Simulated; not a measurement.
# RbBr (Fm-3m): from the cell to its phonons, part 2 of 2

How does RbBr (Fm-3m) vibrate, and is this structure a minimum?

DFT LDA, scalar-relativistic, plane waves, norm-conserving pseudopotentials.

So far. Step 3 (Relaxing to small forces for the phonons): The forces vanish by symmetry and the pressure is -0.001 GPa, within the tolerances set. The cell now holds 37.05 Å³/atom. The relaxed cell has a = 6.668 Å (conventional setting).

The database entry behind the starting cell differs from later determinations by our own check (about 0.5 % short), so it need not match the best structure at ambient conditions.

### Step 4. Zone-centre response

The zone centre comes first: it holds the modes that light can see, as far as symmetry allows. The response to a homogeneous field gives the Born charges and the dielectric tensor, and its change with displacement the Raman tensors.

input.yaml reads:

```yaml
crystal:
  lattice:
    - [0.0, 3.3338613982, 3.3338613982]
    - [3.3338613982, 0.0, 3.3338613982]
    - [3.3338613982, 3.3338613982, 0.0]
  atoms:
    - { symbol: Rb, position: [0.0, 0.0, 0.0] }
    - { symbol: Br, position: [0.5, 0.5, 0.5] }
kpoints:
  mp_grid: { grid: [8, 8, 8] }
hamiltonian:
  xc: lda
  pseudopotentials: { kind: nc }
scf:
  occupations: { method: fixed }
output:
  eigenvalues: true
phonons:
  method: dfpt
  dielectric: true
  rigid_motions: translations
  raman: true
```

Started as:

```console
> dft run input.yaml --threads 4 --pin off --max-ram 10240MiB --backend cpu --events-out ev --progress --plain --runs-dir out
```

Output:

```text
[...]
Crystal: 2 atoms, lattice volume = 74.109 Å³
Basis set: ecut = 598.650497 eV, 2445 PW (Γ), exchange–correlation on 80×80×80 points (8 copies of the dense FFT grid, shifted against one another)
Bands: 12, of which v1, the nominal top of the filled ones, is band 8 counted from 1 (7 counted from 0)
Symmetry: 48 space group operations
k-points: 59 of 512 (irreducible under 8 space group operations, time reversal used)
[...]
SCF iter   1: F=—  HF=-1171.225694 eV  |F-HF|=—  |Δ(HF+E_count)|=         —  Δρ=3.01e-2  dr2=1.30e0  ethr=3.10e-3  ⟨swp⟩=5.1  Hψ=4176  notcnv=0  defer=34
[...]
SCF iter   8: F=-1170.640232 eV  HF=-1170.640232 eV  |F-HF|=5.68e-12  |Δ(HF+E_count)|=  2.48e-10  Δρ=1.83e-7  dr2=1.15e-11  ethr=1.00e-12  ⟨swp⟩=10.5  Hψ=6388  notcnv=0
SCF 1 converged in 8 iterations: F = -1170.640232 eV  dr2 = 1.15e-11
DFPT response loops at Γ: preconditioner auto → none (the input reference at scf.mixing.eps_inf says where Resta's filter doesn't serve); β = 0.50; Broyden in place of MSR1
── the response to a field inside a basis, on 8×8×8 k-points: an SCF that follows is theirs, and a resumed run solves both again ──
Bands: 9, of which v1, the nominal top of the filled ones, is band 8 counted from 1 (7 counted from 0)
k-points: 60 of 512 (irreducible under 12 space group operations)
[...]
Eigensolver: Dense (60 Hₖ)
SCF iter   1: F=—  HF=-1170.639630 eV  |F-HF|=—  |Δ(HF+E_count)|=         —  Δρ=5.04e-5  dr2=2.96e-7  ethr=1.00e-1
[...]
SCF iter   4: F=-1170.639630 eV  HF=-1170.639630 eV  |F-HF|=1.80e-11  |Δ(HF+E_count)|=  8.71e-10  Δρ=2.09e-7  dr2=1.45e-11  ethr=4.24e-11
SCF 1 converged in 4 iterations: F = -1170.639630 eV  dr2 = 1.45e-11
[...]
SCF converged after 8 iterations
Free energy (F): -1170.640232 eV
[...]
Internal energy: -1170.640232 eV  (E = F + TS)
E sigma→0 (E₀):  -1170.640232 eV
Fermi energy:    1.569986 eV
[...]
--- Band table (eV; the first three rows and the last of 59) ---
  k-point 0: bands = [... 4 lower, -6.7082, 1.5700, 1.5700, 1.5700, 5.7278, 8.6195, 8.6195, 8.6195]
  k-point 1: bands = [... 4 lower, -6.6983, 1.3337, 1.4965, 1.4965, 6.1603, 8.5104, 8.8235, 8.8235]
  k-point 2: bands = [... 4 lower, -6.6743, 0.8710, 1.3292, 1.3292, 7.1291, 8.4997, 9.4111, 9.4111]
  k-point 58: bands = [... 4 lower, -6.6802, 0.9558, 1.1859, 1.1859, 8.4318, 8.4318, 9.8855, 10.2818]
--- Phonons (Γ-DFPT): 2 representative perturbations + reference, on 59 of 512 k-points (Σ response iterations 6) ---
  k mesh reduced under 8 symmetry operations, with k and −k counted as one. Each operation leaves every solved perturbation unchanged. A smaller set is not considered because the run solves the response to a homogeneous field
  ASR residual: 2.165e-4 → 0.000e0 eV/Å²; symmetrization residual: 2.001e-6 eV/Å²
  ASR residual per site (eV/Å²): 1.03e-5 2.16e-4
  Γ frequencies (cm⁻¹): 0.00 0.00 0.00 99.43 99.43 99.43
  ε∞ (high-frequency dielectric tensor):
        2.730632    -0.000000    -0.000000
        0.000000     2.730632    -0.000000
        0.000000     0.000000     2.730632
  ε⁰ (static dielectric tensor: ions relaxed, cell fixed):
        4.850835    -0.000000    -0.000000
        0.000000     4.850835     0.000000
        0.000000     0.000000     4.850835
  ε⁰ − ε∞ (ionic part):
        2.120203    -0.000000    -0.000000
       -0.000000     2.120203     0.000000
       -0.000000     0.000000     2.120203
  softest optical mode at Γ: 99.43 cm⁻¹; the repairs (sum rule, projections) moved no ω² at Γ by more than (0.88 cm⁻¹)²
  Born effective charges Z* (e; rows j = field, columns β = displacement):
    site 0:
         1.14182   -0.00000    0.00000
        -0.00000    1.14182   -0.00000
        -0.00000   -0.00000    1.14182
    site 1:
        -1.14182    0.00000    0.00000
         0.00000   -1.14182    0.00000
         0.00000    0.00000   -1.14182
  Z* charge neutrality: 3.975e-5 e pre-enforcement
  k-mesh period / interband length: 37.7 Å / 1.52 Å = 24.89 at k = (0.0000, 0.0000, 0.0000), direct gap 4.158 eV — 14 or more, which is no proof of convergence
  Raman tensors (in the event stream and the table raman_tensors.tsv): an entry may err by 2.1e-3 Å², one of the second-order susceptibility by 2.4e-20 pm/V (basis, points and sum rule); their sum over the sites missed zero by 7.482e-21 Å² ahead of its enforcement
  optical modes at Γ without the LO–TO term, one row a degenerate level:
      ω (cm⁻¹)  modes    IR ((D/Å)²/amu)  static Raman (Å⁴/amu)  depolarisation
         99.43      3             2.1851                 0.0000               —
  optical modes at Γ + LO–TO along q̂ = [1.0000, 0.0000, 0.0000]:
      ω (cm⁻¹)  modes    IR ((D/Å)²/amu)  static Raman (Å⁴/amu)  depolarisation
         99.43      2             1.4567                 0.0000               —
        132.53      1             0.7284                 0.0000               —
  optical modes at Γ + LO–TO along q̂ = [0.0000, 1.0000, 0.0000]:
      ω (cm⁻¹)  modes    IR ((D/Å)²/amu)  static Raman (Å⁴/amu)  depolarisation
         99.43      2             1.4567                 0.0000               —
        132.53      1             0.7284                 0.0000               —
  optical modes at Γ + LO–TO along q̂ = [0.0000, 0.0000, 1.0000]:
      ω (cm⁻¹)  modes    IR ((D/Å)²/amu)  static Raman (Å⁴/amu)  depolarisation
         99.43      2             1.4567                 0.0000               —
        132.53      1             0.7284                 0.0000               —
```

Wall time 46 s (4 threads of Arm Neoverse V2, shared host); peak memory 0.9 GiB.

This step gave:

```
sum-rule residual before enforcement                    : 2.16e-4 eV/Å²
miss of the charge sum rule                             : 3.98e-5 e
point group                                             : m-3m
highest optical mode at the zone centre (no LO-TO term) : 99.43 cm⁻¹
lowest optical zone-centre mode                         : 99.43 cm⁻¹
mean high-frequency dielectric constant                 : 2.731
largest Born charge (third of the trace)                : 1.142 e
mean static dielectric constant                         : 4.851
top of the zone-centre spectrum with the field          : 132.5 cm⁻¹
```

Without the LO-TO term. Patterns of degenerate modes are one choice out of their space. Modes at Γ, with each element's share of the kinetic energy:

```csv
mode,frequency (cm⁻¹),symmetry,Rb %,Br %
1,0.0,acoustic,52,48
2,0.0,acoustic,52,48
3,0.0,acoustic,52,48
4,99.4,T1u,48,52
5,99.4,T1u,48,52
6,99.4,T1u,48,52
```

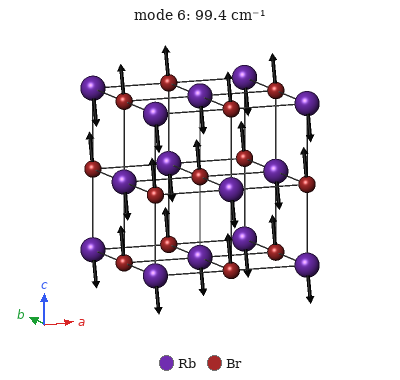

Displacement patterns of mode 6 at Γ; arrows are exaggerated. Some periodic images of atoms are drawn too.

Optical modes at the zone centre, without and with the macroscopic field of the longitudinal modes; each column is sorted by frequency, so a row need not hold one and the same mode. Modes with and without the field, by row:

```csv
rank among optical modes,no field (cm⁻¹),"q along (1, 0, 0) (cm⁻¹)"
1,99.4,99.4
2,99.4,99.4
3,99.4,132.5
```

Born charge (rows field, columns displacement) (e), principal values of the symmetric part by kind of site:

```csv
atom,atoms with these values,low,middle,high,mean
Rb1,1,1.14,1.14,1.14,1.14
Br2,1,-1.14,-1.14,-1.14,-1.14
```

In full for Rb1:

```
1.14 0.00 0.00
0.00 1.14 0.00
0.00 0.00 1.14
```

High-frequency dielectric tensor:

```
2.73 0.00 0.00
0.00 2.73 0.00
0.00 0.00 2.73
```

Static dielectric tensor (ions relaxed, fixed cell):

```
4.85 0.00 0.00
0.00 4.85 0.00
0.00 0.00 4.85
```

Transverse modes. Infrared lines, with heights relative to the strongest:

```csv
position (cm⁻¹),label,relative intensity
99,T1u,100
```

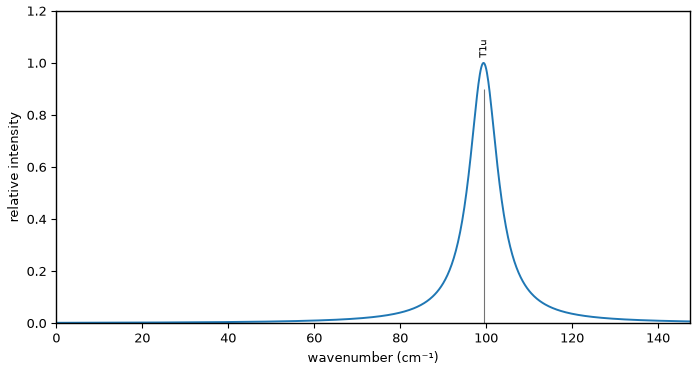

The infrared spectrum, broadened with Lorentzians of width 8 cm⁻¹; bars mark the lines.

Before it was imposed, the acoustic sum rule was missed by 2.2e-4 eV/Å² and the charge sum rule by 4.0e-5 e. Small misses are needed for a sound result but don't prove that mesh and cutoff are converged. The lowest optical mode is real, 99.4 cm⁻¹.

### Step 5. The dispersion

Stability and thermal properties need the whole zone. Linear response on a 4×4×4 q mesh gives force constants as far as a supercell of that size would, and the tensors from the zone-centre run are typed in so that the long-range dipole term is interpolated apart.

input.yaml, the sections that differ from step 4:

```yaml
phonons:
  method: dfpt
  qmesh: [4, 4, 4]
  temperatures: { t_max: 1000, t_step: 50 }
  qpath:
    path:
      - [[0.0, 0.0, 0.0], [0.5, 0.0, 0.5], [0.625, 0.25, 0.625]]
      - [[0.375, 0.375, 0.75], [0.0, 0.0, 0.0], [0.5, 0.5, 0.5], [0.5, 0.25, 0.75], [0.5, 0.0, 0.5]]
    npoints: 10
  non_analytic_term:
    high_frequency_dielectric_tensor: [[2.7306, 0.0, 0.0], [0.0, 2.7306, 0.0], [0.0, 0.0, 2.7306]]
    born_effective_charges:
      - { species: Rb, tensor: [[1.1418, 0.0, 0.0], [0.0, 1.1418, 0.0], [0.0, 0.0, 1.1418]] }
      - { species: Br, tensor: [[-1.1418, 0.0, 0.0], [0.0, -1.1418, 0.0], [0.0, 0.0, -1.1418]] }
    source: "zone-centre run at this cell"
# crystal, kpoints, hamiltonian, scf, output: as in step 4
```

Output:

```text
[...]
Crystal: 2 atoms, lattice volume = 74.109 Å³
Basis set: ecut = 598.650497 eV, 2445 PW (Γ), exchange–correlation on 80×80×80 points (8 copies of the dense FFT grid, shifted against one another)
Bands: 12, of which v1, the nominal top of the filled ones, is band 8 counted from 1 (7 counted from 0)
Symmetry: 48 space group operations
k-points: 29 of 512
[...]
SCF iter   1: F=—  HF=-1171.225552 eV  |F-HF|=—  |Δ(HF+E_count)|=         —  Δρ=3.01e-2  dr2=1.30e0  ethr=3.10e-3  ⟨swp⟩=5.1  Hψ=2052  notcnv=0  defer=14
[...]
SCF iter   9: F=-1170.640232 eV  HF=-1170.640232 eV  |F-HF|=2.27e-13  |Δ(HF+E_count)|=  1.59e-12  Δρ=1.24e-8  dr2=6.68e-14  ethr=1.00e-12  ⟨swp⟩=10.3  Hψ=2607  notcnv=0
SCF 1 converged in 9 iterations: F = -1170.640232 eV  dr2 = 6.68e-14
NSCF: frozen V_eff on 29 k-points
[...]
DFPT response loops at q = (0, 0, 0) (fractional): preconditioner auto → none (the input reference at scf.mixing.eps_inf says where Resta's filter doesn't serve); β = 0.50; Broyden in place of MSR1
[...]
SCF converged after 9 iterations
Free energy (F): -1170.640232 eV
[...]
Internal energy: -1170.640232 eV  (E = F + TS)
E sigma→0 (E₀):  -1170.640232 eV
Fermi energy:    1.569984 eV
[...]
--- Band table (eV; the first three rows and the last of 29) ---
  k-point 0: bands = [... 4 lower, -6.7082, 1.5700, 1.5700, 1.5700, 5.7278, 8.6195, 8.6195, 8.6195]
  k-point 1: bands = [... 4 lower, -6.6983, 1.3337, 1.4965, 1.4965, 6.1603, 8.5104, 8.8235, 8.8235]
  k-point 2: bands = [... 4 lower, -6.6743, 0.8710, 1.3292, 1.3292, 7.1291, 8.4997, 9.4111, 9.4111]
  k-point 28: bands = [... 4 lower, -6.6802, 0.9558, 1.1859, 1.1859, 8.4318, 8.4318, 9.8855, 10.2818]
--- Phonons (Γ-DFPT): 2 representative perturbations + reference (Σ response iterations 5) ---
  ASR residual: 5.350e-5 → 0.000e0 eV/Å²; symmetrization residual: 3.124e-7 eV/Å²
  ASR residual per site (eV/Å²): 5.35e-5 2.44e-5
  Γ frequencies (cm⁻¹): 0.00 0.00 0.00 99.43 99.43 99.43
--- Phonons (arbitrary-q DFPT): 8 irreducible q on the 4×4×4 mesh ---
  q = [0.0000, 0.0000, 0.0000] (star 1, of the zone-centre solve; hermiticity 4.16e-7, symmetrization 3.05e-14): -0.00 0.00 0.00 99.43 99.43 99.43
  q = [0.0000, 0.0000, 0.2500] (star 8, 2 solved perturbations on 288 of 512 k-point pairs; hermiticity 2.78e-6, symmetrization 1.69e-13, the responses' own estimated error 2.4e-4 eV/Å²): 41.87 41.87 53.04 93.53 93.53 123.91
[...]
q = [0.0000, 0.2500, 0.2500] (star 6, 4 solved perturbations in 528 linear systems a pass and spin channel, the states on 164 of 512 k-point pairs; hermiticity 3.93e-6, symmetrization 8.88e-14, the responses' own estimated error 2.5e-4 eV/Å²): 22.03 22.03 76.99 100.83 100.83 102.60
[...]
sum rule: each row above includes the acoustic sum rule's correction from the zone centre's row sums; it moved no ω² by more than (0.41 cm⁻¹)²
  mesh force constants: q→R imaginary residual 5.43e-18; ASR residual 5.350e-5 → 0.000e0 eV/Å²; symmetrization residual 5.551e-16 eV/Å²
  interpolated dispersion: 63 rows × 6 modes
  density of states and harmonic sums: on the 16×16×16 q-mesh, interpolated from the force constants of a 4×4×4 supercell (with the dipole–dipole term of supplied tensors)
  largest difference from the sums on the solved wave vectors: F 1.46e-2 eV, S 1.86e-5 and C_V 3.97e-6 eV/K
  zero-point energy: 0.028430 eV/cell   skipped modes (ω ≤ 0): 3   left out of the sums: 1.22e-4 of the cell's modes: C_V's classical limit lies that fraction below 3 k_B per atom; for a crystal, a wire or a layer, F and S can be off by more, and a phonons.interpolated_qmesh denser along its periods is the remedy for the sampling
```

Run time: 73 s. Hardware: 4 threads; peak memory 1.6 GiB; 4.8 min of CPU time.

Numbers from this step:

| Quantity | Value |
| --- | --- |
| sum-rule residual before enforcement | 5.35e-5 eV/Å² |
| lowest frequency on the path | 0 cm⁻¹ |
| highest frequency on the path or at a solved wavevector | 132.5 cm⁻¹ |
| mean frequency | 76.4 cm⁻¹ |
| Debye temperature (second moment) | 150 K |
| logarithmic mean frequency | 71 cm⁻¹ |
| lowest mode on the q mesh (acoustic modes at Γ apart) | 22.03 cm⁻¹ |
| zero-point energy per atom | 14.22 meV |
| heat capacity at 300 K | 24.63 J/(mol atoms K) |
| vibrational entropy at 300 K | 51.96 J/(mol atoms K) |

Frequencies (cm⁻¹) solved at each irreducible wavevector; negative means imaginary. Frequencies by wavevector, by row:

```csv
q in reciprocal lattice units,star,mode 1,mode 2,mode 3,mode 4,mode 5,mode 6
0 0 0,1,0,0,0,99.4,99.4,99.4
0 0 0.25,8,41.9,41.9,53,93.5,93.5,123.9
0 0 -0.5,4,72,72,76.9,76.9,93.1,100.7
0 0.25 0.25,6,22,22,77,100.8,100.8,102.6
0 0.25 -0.5,24,47.4,58.1,65.8,94.7,97.9,102.7
0 0.25 -0.25,12,36.9,71.8,76.8,83,99.5,102.3
0 -0.5 -0.5,3,30,30,56.7,102,102,105
0.25 -0.5 -0.25,6,46.2,46.2,79.5,81.2,103.6,103.6
```

Interpolated from a 4×4×4 q mesh, with the LO-TO term (at Γ the limit along the path; where Γ stands inside the path, tables give the limit on arrival). Phonon branches along the path, in cm⁻¹:

```csv
point,branch 1,branch 2,branch 3,branch 4,branch 5,branch 6
Γ,0,0,0,99,99,132
X,30,30,57,102,102,105
U,48,52,61,95,100,104
jump to K,48,52,61,95,100,104
Γ,0,0,0,99,99,132
L,72,72,77,77,93,101
W,46,46,80,81,104,104
X,30,30,57,102,102,105
```

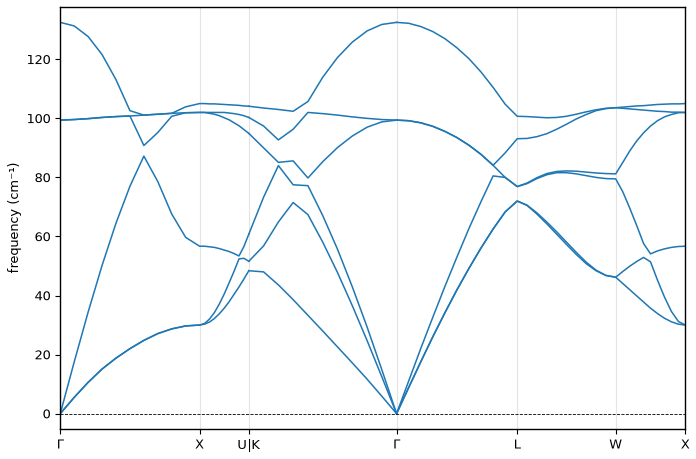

Phonon branches along the path.

The phonon density of states has structure finer than the step of the table below, so its rows give means over 10 cm⁻¹, whole bins alone (the curve runs from 1 to 133 cm⁻¹). Peaks (cm⁻¹: height): 77.0: 0.0829, 103.0: 0.270.

Tetrahedra on a 16×16×16 mesh, mean over bins of 2 cm-1. Interpolated from a 4×4×4 q mesh. The phonon density of states by wavenumber; means over each step:

```csv
wavenumber (cm⁻¹),phonon density of states (1/cm⁻¹/cell)
10,0.00182
20,0.00983
30,0.0313
40,0.0478
50,0.0578
60,0.0579
70,0.0498
80,0.0615
90,0.0835
100,0.160
110,0.0242
120,0.0107
```

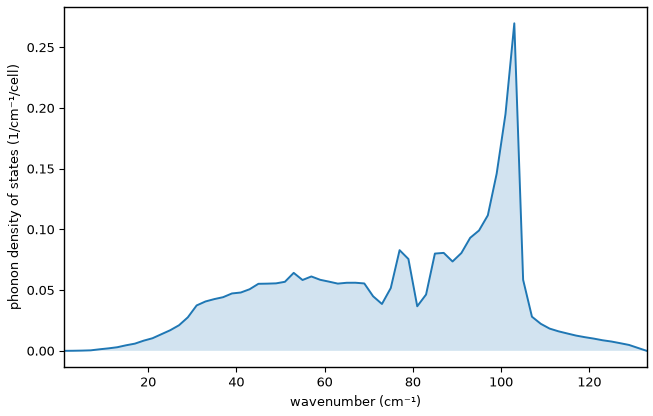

Phonon density of states against wavenumber.

The partial phonon density of states has structure finer than the step of the table below, so its rows give means over 10 cm⁻¹, whole bins alone (the curve runs from -10 to 146 cm⁻¹). Peaks (cm⁻¹: height): Br 101.7: 0.0931; Rb 101.7: 0.108.

Phonopy on the run's constants, 15x15x15 mesh, Gaussian sigma 2.0 cm-1. Interpolated from a 4×4×4 q mesh. Table of partial phonon density of states by wavenumber; means over each step; values in 1/cm⁻¹/cell:

```csv
wavenumber (cm⁻¹),Br,Rb
0,6.9e-5,7.1e-5
10,0.00110,0.00117
20,0.00508,0.00533
30,0.0156,0.0160
40,0.0232,0.0238
50,0.0280,0.0292
60,0.0266,0.0308
70,0.0236,0.0282
80,0.0373,0.0256
90,0.0454,0.0354
100,0.0725,0.0795
110,0.0144,0.0176
120,0.00522,0.00554
130,0.00194,0.00189
140,1.2e-5,1.2e-5
```

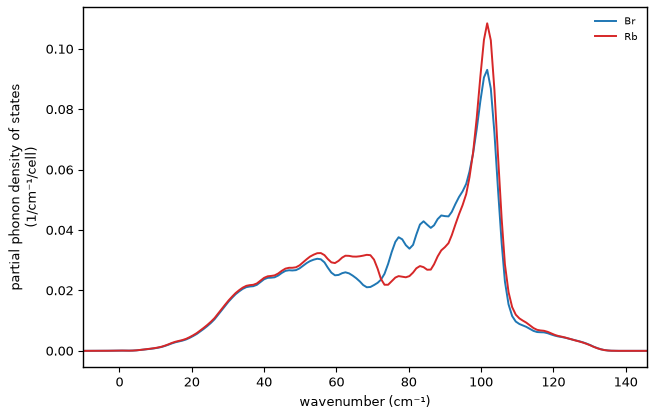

Partial phonon density of states against wavenumber.

Second derivatives of the energy by pair, one row for each kind of neighbour of each atom listed. Each entry sums the pair over the periodic images of the supercell that the q mesh stands for, and in a polar crystal it holds the long-range dipole part too. Force constants by pair, by row:

```csv
atom,neighbour,distance (Å),third of the trace (eV/Å²),along the pair's line (eV/Å²)
Rb1,itself,0,2.038,–
Rb1,Br,3.334,-0.3032,-0.7138
Rb1,Rb,4.715,-0.0128,-0.1841
Rb1,Br,5.774,4.00e-4,0.0639
Rb1,Rb,6.668,-0.0222,-0.0815
Rb1,Br,7.455,0.0065,0.0412
Br2,itself,0,1.904,–
Br2,Rb,3.334,-0.3032,-0.7138
Br2,Br,4.715,-0.001,-0.1062
Br2,Rb,5.774,4.00e-4,0.0639
Br2,Br,6.668,-0.0247,-0.0924
Br2,Rb,7.455,0.0065,0.0412
```

Harmonic thermodynamic functions per atom, from the density of states. Interpolated from a 4×4×4 q mesh. Thermodynamic functions, by row:

```csv
T (K),F_vib (meV/atom),S (J/mol-atom/K),C_V (J/mol-atom/K)
0,14.22,0,0
50,11.98,11.89,16.76
100,1.98,25.75,22.37
200,-34,42.04,24.26
300,-83.05,51.96,24.63
400,-140.8,59.07,24.77
500,-204.9,64.6,24.83
600,-274.3,69.13,24.86
700,-348,72.97,24.88
800,-425.4,76.29,24.9
900,-506,79.22,24.91
1000,-589.5,81.85,24.91
```

Harmonic mean-square displacement, third of the trace. Interpolated from a 4×4×4 q mesh. Mean square displacements, by row:

```csv
T (K),Rb1 U_eq (Å²),Br2 U_eq (Å²)
0,0.00309,0.00328
100,0.00949,0.00991
300,0.02723,0.02841
600,0.05423,0.05656
```

Symmetry leaves 8 wavevectors to solve. The lowest mode among them, the acoustic zeros apart, lies at q = (0, 0.25, 0.25) and is real, 22.0 cm⁻¹.

### Step 6. Another isotope

An isotope changes the mass and not the force constants, so no new electronic calculation is needed; the shifts show which modes move this element.

The same force constants with the mass of Br changed from 79.904 to 80.916 u (phonopy, no LO-TO term). Both lists are sorted by frequency; levels can cross, so a row need not hold one and the same mode. Modes under 3 cm⁻¹ are left out. Isotope shifts, by row:

```csv
q,rank,natural mass (cm⁻¹),changed mass (cm⁻¹)
0 0 0,4,99.43,99.11
0 0 0,5,99.43,99.11
0 0 0,6,99.43,99.11
0 0 0.25,1,41.87,41.75
0 0 0.25,2,41.87,41.75
0 0 0.25,3,53.04,52.87
0 0 0.25,4,93.53,93.22
0 0 0.25,5,93.53,93.22
0 0 0.25,6,123.9,123.5
0 0 -0.5,1,71.96,71.96
0 0 -0.5,2,71.96,71.96
0 0 -0.5,3,76.91,76.43
0 0 -0.5,4,76.91,76.43
0 0 -0.5,5,93.08,92.5
0 0 -0.5,6,100.7,100.7
0 0.25 0.25,1,22.03,21.97
0 0.25 0.25,2,22.03,21.97
0 0.25 0.25,3,76.99,76.75
0 0.25 0.25,4,100.8,100.5
0 0.25 0.25,5,100.8,100.5
0 0.25 0.25,6,102.6,102.3
```

A mode of this element alone would shift by -0.63 %. The highest zone-centre frequency without the field goes from 99.4 to 99.1 cm⁻¹ (-0.3 %). The product of the frequency ratios over all optical modes at Γ is 0.990; the product rule, (m/m′)^(3k/2) (M′/M)^(3/2) with k = 1 such atoms and M the mass of the cell, gives 0.990.

### Step 7. Results

* space group after relaxation (within 0.01 Å): Fm-3m
* volume per atom: 37.1 Å³
* gap on the k-mesh: 4.16 eV
* highest optical mode at the zone centre (no LO-TO term): 99.4 cm⁻¹
* top of the zone-centre spectrum with the field: 133 cm⁻¹
* lowest optical zone-centre mode: 99.4 cm⁻¹
* mean high-frequency dielectric constant: 2.73
* mean static dielectric constant: 4.85
* largest Born charge (third of the trace): 1.14 e
* lowest mode on the q mesh (acoustic modes at Γ apart): 22.0 cm⁻¹
* highest frequency on the path or at a solved wavevector: 132 cm⁻¹
* zero-point energy per atom: 14.2 meV
* heat capacity at 300 K: 24.6 J/(mol atoms K)
* vibrational entropy at 300 K: 52.0 J/(mol atoms K)
* Debye temperature (second moment): 150 K
* imaginary modes on the 4×4×4 q mesh: none

The structure is a minimum as far as tested: no mode is imaginary at the 8 irreducible wavevectors of the 4×4×4 mesh, and the softest away from the acoustic zeros lies at 22 cm⁻¹. Without the field, the optical modes at Γ form one degenerate level at 99 cm⁻¹. With the macroscopic field of the longitudinal modes the top of the zone-centre spectrum lies at 133 cm⁻¹, against 99 cm⁻¹ without it. Lattice motion raises the mean dielectric constant from 2.731 to 4.851. The strongest infrared line is at 99 cm⁻¹. No mode is Raman active to first order. These are harmonic frequencies at zero temperature: anharmonic shifts, linewidths and thermal expansion are left out.

[Logs are printed without paths, hosts, clocks, repeated set-up lines and the standing remarks that a program may print on its own settings, such as how far it seeks lower states.]

[Hosts, paths, dates, database ids (printed as entryN), source tags and the programs' standing remarks are cut or masked in the printed files.]
